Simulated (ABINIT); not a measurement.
# PbI2 (P-3m1): G0W0 with ABINIT, start to end

Aim: the G0W0 gap of PbI2 (P-3m1) on PBE, step by step.

Calculated with ABINIT 10.8.3; PBE and many-body steps on it, plane waves.

### Step 1. The starting structure

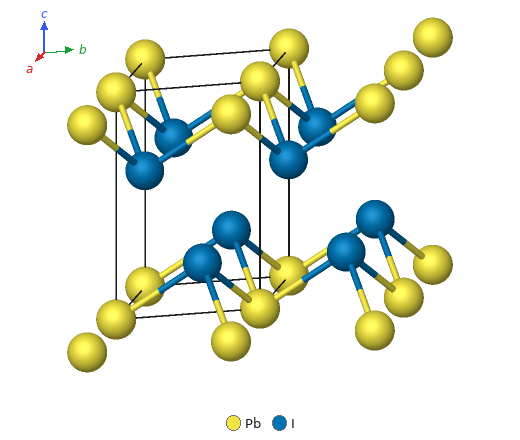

The cell as given, slightly off an axis (lead yellow, iodine blue). 2×2×1 cells are drawn. Bonds to atoms that aren't drawn are left out. Some periodic images of atoms are drawn too.

The cell and positions come from the Crystallography Open Database and are kept as given unless a step says otherwise. Spin-orbit coupling is left out unless a step names it.

### Step 2. Ground state

This step: ABINIT 10.8.3; DFT, PBE, plane waves, norm-conserving pseudopotentials.

The ground-state density comes first.

Input file run.abi:

```
acell 3*1.0 Angstrom
rprim 
  4.554999999978 0.000000000005 0.000000000000
  -2.277499999993 3.944745714217 0.000000000000
  0.000000000000 0.000000000000 6.977000000000
ntypat 2
znucl 82 53
natom 3
typat 1 2 2
xred 
  0.000000000000 0.000000000000 0.000000000000
  0.333333333333 0.666666666667 0.265000000000
  0.666666666667 0.333333333333 0.735000000000
pp_dirpath "pseudos"
pseudos "Pb.upf, I.upf"
ecut 34
ngkpt 3 3 4
nshiftk 1
shiftk 0 0 0
kptopt 1
chksymbreak 0
nband 41
occopt 1
tolvrs 1e-08
nstep 60
prtwf 0
optforces 0
optstress 0
indata_prefix "in"
outdata_prefix "out"
tmpdata_prefix "tmp"
```

Command:

```sh
> OMP_NUM_THREADS=1 mpirun -n 4 abinit run.abi > log
```

Numbers of over 12 decimals in the logs are rounded to 6 here.

The program printed:

```text
.Version 10.8.3 of ABINIT. v10.8.2 released Aug 2026.

 Symmetries : space group P-3 m 1 (#164); Bravais hP (primitive hexag.)
================================================================================
 Values of the parameters that define the memory need of the present run
     intxc =       0    ionmov =       0      iscf =       7    lmnmax =       8
     lnmax =       8     mgfft =      72  mpssoang =       4    mqgrid =    3461
     natom =       3  nloc_mem =       1    nspden =       1   nspinor =       1
    nsppol =       1      nsym =      12    n1xccc =    2501    ntypat =       2
    occopt =       1   xclevel =       2
-    mband =          41        mffmem =           1         mkmem =           3
       mpw =        8022          nfft =      165888          nkpt =          10
================================================================================
  Rough estimation (10% accuracy) of disk space for files :
================================================================================

--------------------------------------------------------------------------------
------------- Echo of variables that govern the present computation ------------
--------------------------------------------------------------------------------
 -outvars: echo values of preprocessed input variables --------
            acell      1.8897261259E+00  1.8897261259E+00  1.8897261259E+00 Bohr

      chksymbreak           0
             ecut      3.40000000E+01 Hartree
-          fftalg         312

              ixc     -101130
              kpt      0.00000000E+00  0.00000000E+00  0.00000000E+00
                       3.33333333E-01  0.00000000E+00  0.00000000E+00
                       3.33333333E-01  3.33333333E-01  0.00000000E+00
                       0.00000000E+00  0.00000000E+00  2.50000000E-01
                       3.33333333E-01  0.00000000E+00  2.50000000E-01
                      -3.33333333E-01  0.00000000E+00  2.50000000E-01
                       3.33333333E-01  3.33333333E-01  2.50000000E-01
                       0.00000000E+00  0.00000000E+00  5.00000000E-01
                       3.33333333E-01  0.00000000E+00  5.00000000E-01
                       3.33333333E-01  3.33333333E-01  5.00000000E-01
         kptrlatt        3    0    0      0    3    0      0    0    4
          kptrlen      2.58231075E+01
P           mkmem           3
            natom           3
            nband          41
            ngfft          48      48      72
             nkpt          10
            nstep          60
             nsym          12
           ntypat           2
              occ      2.000000  2.000000  2.000000  2.000000  2.000000  2.000000
                       2.000000  2.000000  2.000000  2.000000  2.000000  2.000000
                       2.000000  2.000000  2.000000  2.000000  2.000000  2.000000
                       2.000000  2.000000  2.000000  2.000000  2.000000  2.000000
                       2.000000  2.000000  2.000000  2.000000  2.000000  2.000000
                       2.000000  2.000000  2.000000  2.000000  2.000000  2.000000
                       0.000000  0.000000  0.000000  0.000000  0.000000
        optforces           0
        optstress           0
            prtwf           0
            rprim      4.5550000000E+00  5.0000000000E-12  0.0000000000E+00
                      -2.2775000000E+00  3.9447457142E+00  0.0000000000E+00
[...]
spgroup         164

           tolvrs      1.00000000E-08

             xred      0.0000000000E+00  0.0000000000E+00  0.0000000000E+00
[...]
znucl       82.00000   53.00000

================================================================================

 chkinp: Checking input parameters for consistency.

================================================================================
== DATASET  1 ==================================================================
-   mpi_nproc: 4, omp_nthreads: 1 (-1 if OMP is not activated)

--- !DatasetInfo
iteration_state: {dtset: 1, }
dimensions: {natom: 3, nkpt: 10, mband: 41, nsppol: 1, nspinor: 1, nspden: 1, mpw: 8022, }
cutoff_energies: {ecut:  34.0, pawecutdg:  -1.0, }
electrons: {nelect:   7.20000000E+01, charge:   0.00000000E+00, occopt:   1.00000000E+00, tsmear:   1.00000000E-02, }

 Real(R)+Recip(G) space primitive vectors, cartesian coordinates (Bohr,Bohr^-1):
 R(1)=  8.6077025  0.0000000  0.0000000  G(1)=  0.1161750  0.0670737  0.0000000
 R(2)= -4.3038513  7.4544890  0.0000000  G(2)=  0.0000000  0.1341474  0.0000000
 R(3)=  0.0000000  0.0000000 13.1846192  G(3)=  0.0000000  0.0000000  0.0758460
 Unit cell volume ucvol=  8.4600459E+02 bohr^3
 Angles (23,13,12)=  9.00000000E+01  9.00000000E+01  1.20000000E+02 degrees

 getcut: wavevector=  0.0000  0.0000  0.0000  ngfft=  48  48  72
         ecut(hartree)=     34.000   => boxcut(ratio)=   2.08046

--- Pseudopotential description ------------------------------------------------
- Pb Generated using ONCVPSP code by D. R. Hamann
- 82.00000  22.00000  220131                  znucl, zion, pspdat
12 -101130 3 -1 1692                          pspcod,pspxc,lmax,lloc,mmax
     nproj     2     2     2     1
  pspatm : epsatm=   27.21822286
         --- l  ekb(1:nproj) -->
[...]
3    9.337611
 pspatm: atomic psp has been read  and splines computed

- I Generated using ONCVPSP code by D. R. Hamann
- 53.00000  25.00000  220131                  znucl, zion, pspdat
12 -101130 3 -1 1188                          pspcod,pspxc,lmax,lloc,mmax
     nproj     2     2     2     2
  pspatm : epsatm=   25.72445091
         --- l  ekb(1:nproj) -->
[...]
pspatm: atomic psp has been read  and splines computed

   5.66403298E+03                                ecore*ucvol(ha*bohr**3)
--------------------------------------------------------------------------------

_setup2: Arith. and geom. avg. npw (full set) are    8005.694    8005.687

================================================================================

--- !BeginCycle
iteration_state: {dtset: 1, }
solver: {iscf: 7, nstep: 60, nline: 4, wfoptalg: 0, }
tolerances: {tolvrs: 1.00E-08, }

     iter   Etot(hartree)      deltaE(h)  residm     vres2
 ETOT  1  -833.17011746263    -8.332E+02 9.715E-01 4.782E+02
 ETOT  2  -834.89802061943    -1.728E+00 4.525E-03 2.300E+01
 ETOT  3  -834.90237222769    -4.352E-03 1.840E-03 3.465E+00
 ETOT  4  -834.90314390228    -7.717E-04 2.371E-04 5.054E-01
 ETOT  5  -834.90319980005    -5.590E-05 1.903E-04 4.996E-02
 ETOT  6  -834.90320131217    -1.512E-06 4.015E-05 8.864E-03
 ETOT  7  -834.90320160464    -2.925E-07 4.655E-05 1.536E-03
 ETOT  8  -834.90320167308    -6.844E-08 9.349E-06 1.570E-04
 ETOT  9  -834.90320168011    -7.034E-09 1.202E-05 1.379E-05
 ETOT 10  -834.90320168059    -4.757E-10 2.304E-06 1.395E-07
 ETOT 11  -834.90320168056     2.740E-11 3.107E-06 2.844E-09

 At SCF step   11       vres2   =  2.84E-09 < tolvrs=  1.00E-08 =>converged.

--- !ResultsGS
iteration_state: {dtset: 1, }
comment   : Summary of ground state results
lattice_vectors:
- [  8.6077025,   0.0000000,   0.0000000, ]
- [ -4.3038513,   7.4544890,   0.0000000, ]
- [  0.0000000,   0.0000000,  13.1846192, ]
lattice_lengths: [   8.60770,    8.60770,   13.18462, ]
lattice_angles: [ 90.000,  90.000, 120.000, ] # degrees, (23, 13, 12)
lattice_volume:   8.4600459E+02
convergence: {deltae:  2.740E-11, res2:  2.844E-09, residm:  3.107E-06, diffor:  0.000E+00, }
etotal    :  -8.34903202E+02
entropy   :   0.00000000E+00
fermie    :   1.45742009E-01
cartesian_stress_tensor: null
pressure_GPa: null
xred      :
- [  0.0000E+00,   0.0000E+00,   0.0000E+00, Pb]
- [  3.3333E-01,   6.6667E-01,   2.6500E-01,  I]
- [  6.6667E-01,   3.3333E-01,   7.3500E-01,  I]
cartesian_forces: null
force_length_stats: {min: null, max: null, mean: null, }

 Integrated electronic density in atomic spheres:
 ------------------------------------------------
 Atom  Sphere_radius  Integrated_density
[...]
2        2.00000         20.72757426
    3        2.00000         20.72757426
================================================================================

 ----iterations are completed or convergence reached----

 Mean square residual over all n,k,spin=   96.952E-10; max=  31.074E-07
 reduced coordinates (array xred) for    3 atoms
       0.000000000000      0.000000000000      0.000000000000
       0.333333333333      0.666666666667      0.265000000000
       0.666666666667      0.333333333333      0.735000000000
 rms dE/dt=  0.0000E+00; max dE/dt=  0.0000E+00; dE/dt below (all hartree)
    1       0.000000000000      0.000000000000      0.000000000000
    2       0.000000000000      0.000000000000      0.000000000000
    3       0.000000000000      0.000000000000      0.000000000000

 cartesian coordinates (angstrom) at end:
    1      0.000000     0.000000     0.000000
    2     -2.67e-12     2.629830     1.848905
    3      2.277500     1.314915     5.128095
 length scales=  1.889726125908  1.889726125908  1.889726125908 bohr
              =  1.000000000000  1.000000000000  1.000000000000 angstroms
 prteigrs : about to open file out_EIG
 Fermi (or HOMO) energy (hartree) =   0.14574   Average Vxc (hartree)=  -0.31566
 Eigenvalues (hartree) for nkpt=  10  k points:
 kpt#   1, nband= 41, wtk=  0.02778, kpt=  0.0000  0.0000  0.0000 (reduced coord)
  -6.29121   -6.29118   -4.96336   -4.33295   -4.33292   -4.33264   -4.33264   -4.33261
  -4.33261   -2.82076   -2.82052   -2.82052   -1.46207   -1.46197   -1.46197   -1.46084
  -1.46084   -1.46049   -1.46049   -1.45981   -1.45926   -1.45926   -0.44671   -0.44671
  -0.44633   -0.44594   -0.44594   -0.30387   -0.27665   -0.10757    0.10345    0.10829
   0.10829    0.11160    0.11160    0.11956    0.23685    0.26997    0.26997    0.38184
   0.42296
 prteigrs : prtvol=0 or 1, do not print more k-points.

--- !EnergyTerms
iteration_state     : {dtset: 1, }
comment             : Components of total free energy in Hartree
kinetic             :  2.68706956003780E+02
hartree             :  3.12403015620969E+02
xc                  : -1.13202460945239E+02
Ewald energy        : -3.64183929011416E+02
psp_core            :  6.69503811814990E+00
local_psp           : -9.46641846907084E+02
non_local_psp       :  1.32002544028048E+00
total_energy        : -8.34903201680558E+02
total_energy_eV     : -2.27188734989358E+04
band_energy         : -1.37958410183035E+02

== END DATASET(S) ==============================================================
================================================================================

 -outvars: echo values of variables after computation  --------
           etotal     -8.3490320168E+02
            nband          41
             nkpt          10
          spgroup         164
 [... the other variables as echoed above ...]

 Calculation completed.
```

Run time: 51 s. Hardware: 4 MPI ranks of Arm Neoverse V1, shared host; peak memory 0.43 GiB; 3.4 min of CPU time.

Numbers from this step:

| Item | Value |
| --- | --- |
| total energy | -22718.8735 eV |
| gap | 2.234 eV |
| k of the valence top | 0, 0, 0.5 |
| k of the conduction bottom | 0, 0, 0.5 |
| least direct gap | 2.234 eV |

The gap is direct, at (0.000, 0.000, 0.500).

(Continued in part 2 of 3.)

[Paths, hosts, dates, memory and timing lines, banners, echoed tables and standing remarks are left out of the program output.]

[Logs are printed without paths, hosts, clocks, repeated set-up lines and the standing remarks that a program may print on its own settings, such as how far it seeks lower states.]

[Runs of the session that timed out or met a known fault of the program may be left out.]

[Hosts, paths, dates, database ids (printed as entryN), source tags and the programs' standing remarks are cut or masked in the printed files.]

[G0W0 gaps are taken among the corrected bands and points alone; a level outside them can change the order at an edge.]

[Where the unnamed code stands beside ABINIT at settings called matched, ABINIT's density can come from a denser mesh and the files from another edition; pairs whose starting gaps differed by over 0.03 eV were left out, so agreement reads better than it is.]
